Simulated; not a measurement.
# TiO₂: thermal expansion from first principles

Anatase (TiO₂, space group I4₁/amd, No. 141), with a = 3.740 Å and c = 9.459 Å. Computed with LDA phonons from the program in the quasi-harmonic approximation.

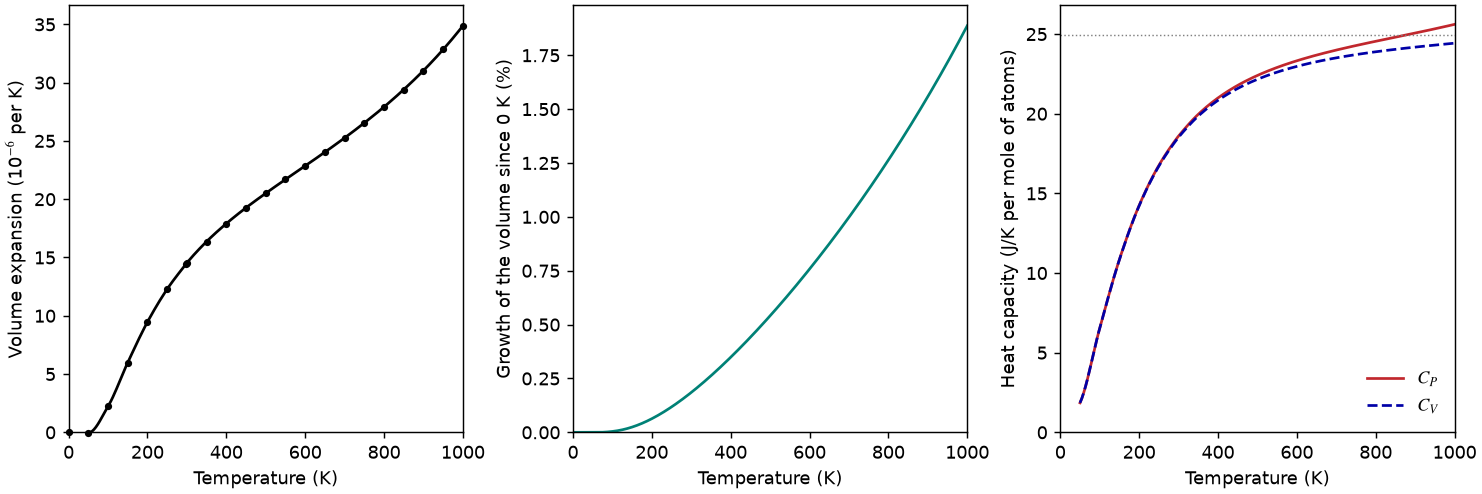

At 300 K the volume grows by 14.5 × 10⁻⁶ per kelvin. From 0 to 1000 K the volume grows by 1.89 % in all. At 1000 K the heat capacity at constant pressure exceeds that at constant volume by 1.2 J/K per mole of atoms. The quasi-harmonic approximation behind this lets the phonons depend on the size and shape of the cell and on nothing else, which fails near melting.

Run time: 5.1 min on 1 × NVIDIA GB200 with 18 threads of Arm Neoverse V2, shared host (DFPT phonons and thermal expansion, LDA, TiO2, 6 atoms, k-mesh 12×12×12, cutoff 487.2 eV, q-mesh 4×4×4).
